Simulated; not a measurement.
# Is ThTe (Pm-3m) stable when the ions move?

How do the phonons of ThTe change with temperature at fixed cell?

Main program and level: unnamed code; DFT PBE, scalar-relativistic, plane waves, norm-conserving pseudopotentials (unnamed code's own file for Th).

## Step 1: Starting point

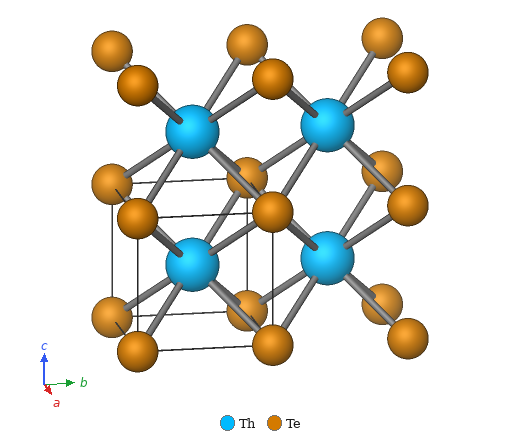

The starting structure, seen slightly off an axis (thorium blue, tellurium orange). 1×2×2 cells are drawn. Some periodic images of atoms are drawn too.

## Step 2: A first coarse run

Before spending time, one coarse run tells the gap and the pressure of the starting cell.

Input file input.yaml:

```yaml
crystal:
  lattice:
    - [3.838, 0.0, 0.0]
    - [0.0, 3.838, 0.0]
    - [0.0, 0.0, 3.838]
  atoms:
    - { symbol: Th, position: [0.5, 0.5, 0.5] }
    - { symbol: Te, position: [0.0, 0.0, 0.0] }
kpoints:
  mp_grid: { grid: [6, 6, 6] }
hamiltonian:
  xc: pbe
  pseudopotentials: { kind: nc, accuracy: standard }
scf:
  occupations: { method: gaussian, width: 0.1 }
  lower_state_search: "off"
output:
  forces: true
  stress: true
  eigenvalues: true
```

On the command line:

```bash
$ dft run input.yaml --threads 18 --pin off --max-ram 92160MiB --backend cuda --events-out ev --progress --plain --runs-dir out --max-vram 78GiB
```

Numbers of over 12 decimals in the logs are rounded to 6 here.

Output:

```text
Engine: dft, aarch64-unknown-linux-gnu
Pseudopotentials: kind: nc
Pseudopotential: Th, nc, valence charge 22, recommended cutoff 950 eV (normal), Th.nc.paw
Pseudopotential: Te, nc, valence charge 16, recommended cutoff 1120 eV (normal), Te.nc.paw (PseudoDojo's, or run here from an input of PseudoDojo's; its table is named by hamiltonian.pseudopotentials.accuracy)
Functional definition: PBE
  parameter kappa = 0.804
  parameter beta = 0.066725
  exchange = pbe_x(kappa = kappa, mu = beta*pi^2/3)
  correlation = pbe_c(beta = beta)
device memory: the entry about to start is reckoned to put 1.9 GiB on a device that reports 175.3 GiB free (of which the cap on the GPU budget leaves the run 78.0 GiB)
GPU FFT provider: cuFFT
GPU libraries: cuBLAS 13.8.1, cuFFT 12.4.0, cuSOLVER 12.3.2
GPU matrix products: emulated (plane waves: as basis.precision tells), large ones in fixed point in workspaces of 1.00 GiB
Crystal: 2 atoms, lattice volume = 56.535 Å³
Basis set: ecut = 1120 eV, 4801 PW (Γ), exchange–correlation on 90×90×90 points (8 copies of the dense FFT grid, shifted against one another)
Bands: 23, of which v1, the nominal top of the filled ones, is band 19 counted from 1 (18 counted from 0)
Symmetry: 48 space group operations
Space group: Pm-3m (ITA 221), of the structure as read, at distance tolerance 3.8e-5 Å
k-points: 20 of 216
Non-local potential: Th, projectors of the file, l = 0: 2, l = 1: 2, l = 2: 2, l = 3: 2
Non-local potential: Te, projectors of the file, l = 0: 3, l = 1: 2, l = 2: 2, l = 3: 2
Initial density: superposition of atomic densities (chi_scale 0.1, normalization cell, long waves kept (reshape's long-wave potential 0.00 eV rms))
Initial wavefunctions: pseudopotential atomic-orbital guess
GPU buffer pool allocated for 91125 grid points (all kernels)
GPU transforms: local potential and band sums: pruned to the plane-wave sphere, on 45×45×45
Functional: x = pbe(κ = 0.804, μ = 0.219515), c = pbe(β = 0.066725)
SCF iter   1: F=—  HF=-7575.365422 eV  |F-HF|=—  |Δ(HF+E_count)|=         —  Δρ=6.34e-2  dr2=5.40e0  ethr=3.10e-3  ⟨swp⟩=5.8  Hψ=1871  notcnv=0
preconditioner: auto → Resta (q_TF=auto, 2.554 Å⁻¹)  ε∞=4.9  [insulator: Δε(μ)=0.179 eV  Ē_g=9.961 eV  σ=0.100 eV  W_gap=0.58  n_scr=18 (ndim 8)  ℏωp=19.8 eV  f_vac=0.000  D(μ)=0.70/eV (n_scr^D=0)  ε∞_Penn≈4.9]
SCF iter   2: F=—  HF=-7573.997400 eV  |F-HF|=—  |Δ(HF+E_count)|=    1.37e0  Δρ=1.97e-2  dr2=3.80e-1  ethr=3.10e-3  ⟨swp⟩=5.0  Hψ=1276  notcnv=0
SCF iter   3: F=—  HF=-7573.870235 eV  |F-HF|=—  |Δ(HF+E_count)|=   1.27e-1  Δρ=6.85e-3  dr2=2.90e-2  ethr=9.99e-4  ⟨swp⟩=3.0  Hψ=878  notcnv=0
SCF iter   4: F=—  HF=-7573.865834 eV  |F-HF|=—  |Δ(HF+E_count)|=   4.40e-3  Δρ=1.96e-3  dr2=1.75e-3  ethr=7.63e-5  ⟨swp⟩=2.0  Hψ=788  notcnv=0
SCF iter   5: F=—  HF=-7573.866107 eV  |F-HF|=—  |Δ(HF+E_count)|=   2.73e-4  Δρ=7.35e-4  dr2=1.75e-4  ethr=4.60e-6  ⟨swp⟩=2.0  Hψ=735  notcnv=0
SCF iter   6: F=—  HF=-7573.865423 eV  |F-HF|=—  |Δ(HF+E_count)|=   6.84e-4  Δρ=2.32e-4  dr2=1.54e-5  ethr=4.61e-7  ⟨swp⟩=2.0  Hψ=745  notcnv=0
SCF iter   7: F=—  HF=-7573.866304 eV  |F-HF|=—  |Δ(HF+E_count)|=   8.81e-4  Δρ=2.21e-5  dr2=2.32e-7  ethr=4.06e-8  ⟨swp⟩=2.0  Hψ=788  notcnv=0
SCF iter   8: F=-7573.866304 eV  HF=-7573.866304 eV  |F-HF|=4.01e-9  |Δ(HF+E_count)|=   4.18e-8  Δρ=3.60e-6  dr2=6.43e-9  ethr=2.63e-10  ⟨swp⟩=10.0  Hψ=3561  notcnv=0
SCF 1 converged in 8 iterations: F = -7573.866304 eV  dr2 = 6.43e-9
SCF converged after 8 iterations
Free energy (F): -7573.866304 eV
Harris-Foulkes:  -7573.866304 eV  (|F-HF|=4.01e-9)
Internal energy: -7573.866290 eV  (E = F + TS)
E sigma→0 (E₀):  -7573.866297 eV
Entropy (-TS):   -0.000014 eV (-0.007 meV/atom)
Fermi energy:    17.558119 eV
--- Per-component energies (eV) ---
  E_band       = -791.728184
  E_kinetic    = 3231.577915
  E_local      = -4998.241719  (includes V_loc(G=0)·N_el)
  E_nonlocal   = -1196.420812
  E_hartree    = 1547.254056
  E_xc         = -1160.249965
  E_vxc        = -923.147087  (∫ρ·V_xc dr)
  E_ewald      = -4997.785764
  E_smearing   = -0.000014  (= −TS)
  E_closure    = 0.000000  (closes the sum)
  Σ components = -7573.866304   (vs F -7573.866304, Δ=0.00e0)
--- Forces (eV/Å), atoms counted from 1 ---
  atom   1  Th     0.00000000     0.00000000     0.00000000
  atom   2  Te     0.00000000     0.00000000     0.00000000
  max |Σ_I F_I| component: 8.93e-23 eV/Å
--- Stress (GPa, compression-positive) ---
        0.700699       0.000000       0.000000
        0.000000       0.700699       0.000000
        0.000000      -0.000000       0.700699
  P = ⅓ Tr σ = 0.7007 GPa (7.007 kbar)
--- Band table (eV; the first three rows and the last of 20) ---
  k-point 0: bands = [... 15 lower, 15.4851, 15.4851, 15.5510, 15.5510, 15.5510, 18.8631, 18.8631, 18.8631]
  k-point 1: bands = [... 15 lower, 13.7820, 15.3253, 15.3253, 15.6527, 16.5909, 18.6798, 18.8358, 18.8358]
  k-point 2: bands = [... 15 lower, 11.8757, 14.8779, 14.8779, 16.0943, 18.0813, 18.1833, 18.8611, 18.8611]
  k-point 19: bands = [... 15 lower, 11.7204, 11.7204, 11.7204, 18.9663, 18.9663, 18.9663, 19.5558, 19.5558]
```

Elapsed: 0.82 s, on 1 × NVIDIA GB200 with 18 threads of Arm Neoverse V2, shared host; peak memory 1 GiB; 1.3 s of CPU time.

Reading the cycles: dr2 is the Hartree energy of the density residual (eV), the measure of convergence; HF is the Harris–Foulkes estimate of the energy, which meets the free energy F at convergence.

Numbers from this step:

| Property | Result |
| --- | --- |
| pressure | 0.7007 GPa |
| volume per atom | 28.27 Å³/atom |
| gap on the k-mesh | 0 eV |

The start is under 0.70 GPa at this level and looks like a metal on this mesh.

## Step 3: Single point at the given cell, occupations Gaussian, smearing width 0.1 eV

The cell is kept at the size of the database entry and symmetry fixes every atom, so there is nothing to relax; the run only refines mesh or occupations.

input.yaml, as its differences from that of step 2:

```diff
@@ -9,3 +9,3 @@
 kpoints:
-  mp_grid: { grid: [6, 6, 6] }
+  mp_grid: { grid: [12, 12, 12] }
 hamiltonian:
```

The mesh is denser.

Output:

```text
[...]
GPU FFT provider: cuFFT
GPU libraries: cuBLAS 13.8.1, cuFFT 12.4.0, cuSOLVER 12.3.2
[...]
Crystal: 2 atoms, lattice volume = 56.535 Å³
Basis set: ecut = 1120 eV, 4801 PW (Γ), exchange–correlation on 90×90×90 points (8 copies of the dense FFT grid, shifted against one another)
Bands: 23, of which v1, the nominal top of the filled ones, is band 19 counted from 1 (18 counted from 0)
Symmetry: 48 space group operations
[...]
k-points: 84 of 1728
[...]
GPU buffer pool allocated for 91125 grid points (all kernels)
[...]
SCF iter   1: F=—  HF=-7575.330702 eV  |F-HF|=—  |Δ(HF+E_count)|=         —  Δρ=6.44e-2  dr2=5.52e0  ethr=3.10e-3  ⟨swp⟩=5.9  Hψ=7890  notcnv=0
[...]
SCF iter   8: F=-7573.812497 eV  HF=-7573.812497 eV  |F-HF|=5.18e-9  |Δ(HF+E_count)|=   6.88e-8  Δρ=7.21e-6  dr2=1.28e-8  ethr=2.63e-10  ⟨swp⟩=11.5  Hψ=15238  notcnv=0
SCF 1 converged in 8 iterations: F = -7573.812497 eV  dr2 = 1.28e-8
SCF converged after 8 iterations
Free energy (F): -7573.812497 eV
[...]
Internal energy: -7573.807390 eV  (E = F + TS)
E sigma→0 (E₀):  -7573.809943 eV
Entropy (-TS):   -0.005107 eV (-2.553 meV/atom)
Fermi energy:    17.565272 eV
[...]
--- Stress (GPa, compression-positive) ---
        1.163081      -0.000000       0.000000
        0.000000       1.163081       0.000000
        0.000000       0.000000       1.163081
  P = ⅓ Tr σ = 1.1631 GPa (11.631 kbar)
--- Band table (eV; the first three rows and the last of 84) ---
  k-point 0: bands = [... 15 lower, 15.4840, 15.4840, 15.5526, 15.5526, 15.5526, 18.8763, 18.8763, 18.8763]
  k-point 1: bands = [... 15 lower, 14.7783, 15.4923, 15.4923, 15.5267, 16.0097, 18.8299, 18.8658, 18.8658]
  k-point 2: bands = [... 15 lower, 13.7822, 15.3265, 15.3265, 15.6517, 16.5914, 18.6918, 18.8481, 18.8481]
  k-point 83: bands = [... 15 lower, 11.7205, 11.7205, 11.7205, 18.9783, 18.9783, 18.9783, 19.5716, 19.5716]
```

The job ended after 1.1 s (1 × NVIDIA GB200 with 18 threads; peak memory 0.97 GiB).

Numbers from this step:

| Property | Result |
| --- | --- |
| pressure | 1.163 GPa |

The static pressure at this volume is 1.2 GPa, so this functional's own equilibrium cell is larger.

## Step 4: Single point at the given cell, occupations Methfessel-Paxton, smearing width 0.2 eV

The cell is kept at the size of the database entry and symmetry fixes every atom, so there is nothing to relax; the run only refines mesh or occupations.

input.yaml, as its differences from that of step 3:

```diff
@@ -14,3 +14,3 @@
 scf:
-  occupations: { method: gaussian, width: 0.1 }
+  occupations: { method: methfessel_paxton, width: 0.2 }
   lower_state_search: "off"
```

Output:

```text
[...]
GPU FFT provider: cuFFT
GPU libraries: cuBLAS 13.8.1, cuFFT 12.4.0, cuSOLVER 12.3.2
[...]
Crystal: 2 atoms, lattice volume = 56.535 Å³
Basis set: ecut = 1120 eV, 4801 PW (Γ), exchange–correlation on 90×90×90 points (8 copies of the dense FFT grid, shifted against one another)
Bands: 23, of which v1, the nominal top of the filled ones, is band 19 counted from 1 (18 counted from 0)
Symmetry: 48 space group operations
[...]
k-points: 84 of 1728
[...]
GPU buffer pool allocated for 91125 grid points (all kernels)
[...]
SCF iter   1: F=—  HF=-7575.324321 eV  |F-HF|=—  |Δ(HF+E_count)|=         —  Δρ=6.41e-2  dr2=5.48e0  ethr=3.10e-3  ⟨swp⟩=5.2  Hψ=7491  notcnv=0
[...]
SCF iter   8: F=-7573.809410 eV  HF=-7573.809410 eV  |F-HF|=1.12e-9  |Δ(HF+E_count)|=   7.90e-8  S|Δr|=    0.00e0  Δρ=4.18e-6  dr2=5.92e-9  ethr=2.63e-10  ⟨swp⟩=12.6  Hψ=15589  notcnv=0
SCF 1 converged in 8 iterations: F = -7573.809410 eV  dr2 = 5.92e-9
SCF converged after 8 iterations
Stability not checked: this state was not tested for a lower state beside it, because cold or Methfessel-Paxton smearing, or corrected tetrahedra, fill the levels in a way that the test cannot read (fill_not_monotonic; see scf.lower_state_search)
Free energy (F): -7573.809410 eV
[...]
Internal energy: -7573.810852 eV  (E = F + TS)
E sigma→0 (E₀):  -7573.809771 eV
Entropy (-TS):   0.001442 eV (0.721 meV/atom)
Fermi energy:    17.569164 eV
[...]
--- Stress (GPa, compression-positive) ---
        1.138920       0.000000       0.000000
        0.000000       1.138920       0.000000
        0.000000       0.000000       1.138920
  P = ⅓ Tr σ = 1.1389 GPa (11.389 kbar)
--- Band table (eV; the first three rows and the last of 84) ---
  k-point 0: bands = [... 15 lower, 15.4840, 15.4840, 15.5526, 15.5526, 15.5526, 18.8754, 18.8754, 18.8754]
  k-point 1: bands = [... 15 lower, 14.7783, 15.4922, 15.4922, 15.5267, 16.0097, 18.8289, 18.8648, 18.8648]
  k-point 2: bands = [... 15 lower, 13.7822, 15.3265, 15.3265, 15.6517, 16.5914, 18.6909, 18.8472, 18.8472]
  k-point 83: bands = [... 15 lower, 11.7205, 11.7205, 11.7205, 18.9774, 18.9774, 18.9774, 19.5704, 19.5704]
```

The job ended after 1.1 s (1 × NVIDIA GB200 with 18 threads; peak memory 1 GiB).

This step gave:

```
pressure : 1.139 GPa
```

The static pressure at this volume is 1.1 GPa, so this functional's own equilibrium cell is larger.

## Step 5: Self-consistent phonons

Harmonic theory ignores how far atoms move; here frames sampled at temperature supply the forces, and the run stops at an error target or a frame limit.

input.yaml, the sections that differ from step 4:

```yaml
kpoints:
  mp_grid: { grid: [10, 10, 10] }
output:
  stress: true
  eigenvalues: true
phonons:
  method: fd
  supercell: [2, 2, 2]
  temperatures: { t_max: 400, t_step: 50 }
  qpath:
    path:
      - [[0.0, 0.0, 0.0], [0.0, 0.5, 0.0], [0.5, 0.5, 0.0], [0.0, 0.0, 0.0], [0.5, 0.5, 0.5], [0.0, 0.5, 0.0]]
      - [[0.5, 0.5, 0.0], [0.5, 0.5, 0.5]]
    npoints: 10
  self_consistent:
    temperatures: [0.0, 100.0, 300.0, 800.0]
    max_frames: 128
    max_frequency_error: 2.0
  dielectric: false
  interpolated_qmesh: [11, 11, 11]
# crystal, hamiltonian, scf: as in step 4
```

Output:

```text
[...]
Crystal: 16 atoms, lattice volume = 452.277 Å³
Basis set: ecut = 1120 eV, 38497 PW (Γ), exchange–correlation on 180×180×180 points (8 copies of the dense FFT grid, shifted against one another)
Bands: 184, of which v1, the nominal top of the filled ones, is band 152 counted from 1 (151 counted from 0)
Symmetry: 384 space group operations
k-points: 10 of 125
[...]
SCF iter   1: F=—  HF=-60590.554670 eV  |F-HF|=—  |Δ(HF+E_count)|=         —  Δρ=4.03e-8  dr2=1.55e-12  ethr=1.00e-12  ⟨swp⟩=3.0  Hψ=4812  notcnv=0
[...]
SCF iter   2: F=-60590.554670 eV  HF=-60590.554670 eV  |F-HF|=1.46e-11  |Δ(HF+E_count)|=  1.46e-11  S|Δr|=    0.00e0  Δρ=2.23e-8  dr2=6.10e-13  ethr=1.00e-12  ⟨swp⟩=3.5  Hψ=4453  notcnv=0
SCF 1 converged in 2 iterations: F = -60590.554670 eV  dr2 = 6.10e-13
phonons: the bands overlap, so this run is a metal and interpolates without the dipole-dipole term. If the crystal is really an insulator or semiconductor, its LO-TO splitting is missing
[...]
Symmetry: 8 space group operations
k-points: 18 of 125 (time reversal used)
[...]
iter 1 solved again at ethr=1.80e-8 eV; its pass at ethr=3.10e-3 eV (dr2=5.48e-5 eV) is discarded
[...]
SCF iter   8: F=-60590.554652 eV  HF=-60590.554652 eV  |F-HF|=2.18e-11  |Δ(HF+E_count)|=  5.82e-11  S|Δr|=    0.00e0  Δρ=2.44e-8  dr2=1.61e-12  ethr=1.00e-12  ⟨swp⟩=30.7  Hψ=45834  notcnv=0
SCF 2 converged in 8 iterations: F = -60590.554652 eV  dr2 = 1.61e-12
  Residual-converged pass: ⟨swp⟩=1.2  Hψ=3398  notcnv=0  max |occ|·‖R‖ = 7.1e-9 eV (tolerance 1.0e-8 eV)  dr2=1.61e-12  max |Δocc| = 6.5e-13
[...]
SCF iter   2: F=—  HF=-60590.549967 eV  |F-HF|=—  |Δ(HF+E_count)|=   1.15e-3  S|Δr|=    0.00e0  Δρ=4.88e-5  dr2=4.07e-5  ethr=4.54e-8  ⟨swp⟩=3.4  Hψ=4308  notcnv=0  defer=18
[...]
SCF iter   9: F=-60590.554647 eV  HF=-60590.554647 eV  |F-HF|=2.91e-11  |Δ(HF+E_count)|=    0.00e0  S|Δr|=    0.00e0  Δρ=8.19e-9  dr2=3.93e-13  ethr=1.00e-12  ⟨swp⟩=16.6  Hψ=24751  notcnv=0
SCF 3 converged in 9 iterations: F = -60590.554647 eV  dr2 = 3.93e-13
── the supercell at rest and the probe, ahead of the frames of phonons at temperature ──
concurrent solve slots: 16 of 18 are kept, ahead of what memory takes: no pass of the eigensolver takes more rounds on 16
[...]
SCF iter   1: F=—  HF=-60602.641651 eV  |F-HF|=—  |Δ(HF+E_count)|=         —  Δρ=6.40e-2  dr2=4.39e1  ethr=3.10e-3  ⟨swp⟩=7.0  Hψ=45799  notcnv=0
[...]
by the supercell's own 45 modes alone, which lack the rigid motions: in the warmth about 1/16 of what the motion makes, which no ± holds; not to be laid beside figures on a mesh
[...]
118.49      121.32 ±  0.04      119.72 ±  0.04
           118.49      121.32 ±  0.04      119.72 ±  0.04
           118.49      121.32 ±  0.04      119.72 ±  0.04
      q 0.0000 0.0000 0.5000, and 2 like it
            75.60       76.53 ±  0.05       74.83 ±  0.05
            75.60       76.53 ±  0.05       74.83 ±  0.05
           103.25      104.86 ±  0.06      102.96 ±  0.06
           103.25      104.86 ±  0.06      102.96 ±  0.06
           113.67      114.76 ±  0.18      114.00 ±  0.18
           124.75      126.80 ±  0.09      125.32 ±  0.09
      q 0.0000 0.5000 0.5000, and 2 like it
            87.07       86.82 ±  0.03       86.79 ±  0.03
            87.07       86.82 ±  0.03       86.79 ±  0.03
            88.12       88.36 ±  0.06       87.13 ±  0.06
           100.26      102.04 ±  0.04      100.68 ±  0.05
           126.44      129.76 ±  0.04      128.45 ±  0.04
           126.44      129.76 ±  0.04      128.45 ±  0.04
      q 0.5000 0.5000 0.5000
           105.49      106.93 ±  0.13      105.90 ±  0.12
           105.49      106.93 ±  0.13      105.90 ±  0.12
           105.49      106.93 ±  0.13      105.90 ±  0.12
           124.13      126.03 ±  0.07      124.40 ±  0.08
           124.13      126.03 ±  0.07      124.40 ±  0.08
           124.13      126.03 ±  0.07      124.40 ±  0.08
  at 800 K
    the largest error of a frequency is 0.18 times what was asked for; the fitted model misses 1.2 % of the forces, every mode counted alike and far frames for less, of frames that it was not fitted to; the frames count as 15.7 of this Gaussian
    softest of the free energy's second derivatives: 73.79 ± 0.16 cm⁻¹ at q 0.0000 0.0000 0.5000; ahead of this temperature's last population 73.96
    the crystal stands in this phase at this temperature, as far as these wave vectors tell
    the ions' mean positions are those at rest
    free energy -7574.534050 ± 0.000157 eV a cell, of which vibrations -0.714716; entropy 135.520 ± 0.037 J/(mol·K) of cells
      by the harmonic crystal on the mesh of its thermodynamic functions, with what the supercell's own 45 modes hold beyond it; by those alone vibrations -0.648879, entropy 124.480
      a free energy on a mesh is no bound; the supercell's own free energy is the best Gaussian's, an upper bound on the crystal's: what lies beyond it on the fitted surface stands below, to be added
    pressure 3.0563 ± 0.0171 GPa; at rest 0.9046, so that the ions' motion makes +2.1517
      stress (GPa, positive in compression): xx 3.0563 ± 0.0171, yy 3.0563 ± 0.0171, zz 3.0563 ± 0.0171, yz 0.0000 ± 0.0000, xz 0.0000 ± 0.0000, xy 0.0000 ± 0.0000
[...]
beyond the Gaussian, in the hollow that it stands in and those that the ions reach from there, by exact statistics on the surface that is fitted to the frames (rings of 2 beads):
      free energy -0.004048 ± 0.000188 eV a cell
      leaving out a pair of frames, or group of many, changes the fitted energy by up to 0.02 k_B T, T the rings' temperature (one standard deviation); of these ± those of the frequencies lack the bias that few frames leave, and those of the mean squares the mean places' part of it
      pressure +0.0598 ± 0.0103 GPa; with it, by the rings' own mean, 3.1164 ± 0.0184, so that the ions' motion makes +2.2118: by the supercell's own 45 modes alone, as the Gaussian's
      mean square displacement, over the three axes, of site 1 from 0, Te, the most changed: 0.03460 ± 0.00015 Å², of which +0.00204 beyond the Gaussian's
      softest frequency by how far the rings' centres move (above zero always: no sign of whether the crystal stands): 73.63 ± 0.18 cm⁻¹ at q 0.0000 0.0000 0.5000
    frequencies (cm⁻¹; below zero: imaginary; ±: error) of the harmonic crystal, of the Gaussian, of the free energy's second derivatives, each in its own ascending order
      q 0.0000 0.0000 0.0000
           118.49      125.00 ±  0.16      121.02 ±  0.18
           118.49      125.00 ±  0.16      121.02 ±  0.18
           118.49      125.00 ±  0.16      121.02 ±  0.18
      q 0.0000 0.0000 0.5000, and 2 like it
            75.60       77.95 ±  0.12       73.79 ±  0.16
            75.60       77.95 ±  0.12       73.79 ±  0.16
           103.25      107.19 ±  0.10      102.50 ±  0.14
           103.25      107.19 ±  0.10      102.50 ±  0.14
           113.67      116.03 ±  0.23      114.13 ±  0.24
           124.75      129.65 ±  0.10      125.97 ±  0.14
      q 0.0000 0.5000 0.5000, and 2 like it
            87.07       86.42 ±  0.21       85.62 ±  0.18
            87.07       86.42 ±  0.21       86.36 ±  0.20
            88.12       88.69 ±  0.16       86.36 ±  0.20
           100.26      104.59 ±  0.32      101.13 ±  0.36
           126.44      134.46 ±  0.06      131.19 ±  0.09
           126.44      134.46 ±  0.06      131.19 ±  0.09
      q 0.5000 0.5000 0.5000
           105.49      108.85 ±  0.39      106.29 ±  0.41
           105.49      108.85 ±  0.39      106.29 ±  0.41
           105.49      108.85 ±  0.39      106.29 ±  0.41
           124.13      128.72 ±  0.31      124.65 ±  0.35
           124.13      128.72 ±  0.31      124.65 ±  0.35
           124.13      128.72 ±  0.31      124.65 ±  0.35
```

It took 7.2 min on 1 × NVIDIA GB200 with 18 threads; peak memory 2.7 GiB.

This step gave:

| Item | Value |
| --- | --- |
| point group | m-3m |
| frames solved | 40 |
| pressure of the lattice at rest | 0.9046 GPa |

(Part 1 of 2 ends here.)

[Logs are printed without paths, hosts, clocks, repeated set-up lines and the standing remarks that a program may print on its own settings, such as how far it seeks lower states.]

[Hosts, paths, dates, database ids (printed as entryN), source tags and the programs' standing remarks are cut or masked in the printed files.]

[A step with changed settings may run another functional than the one named; its input shows which.]
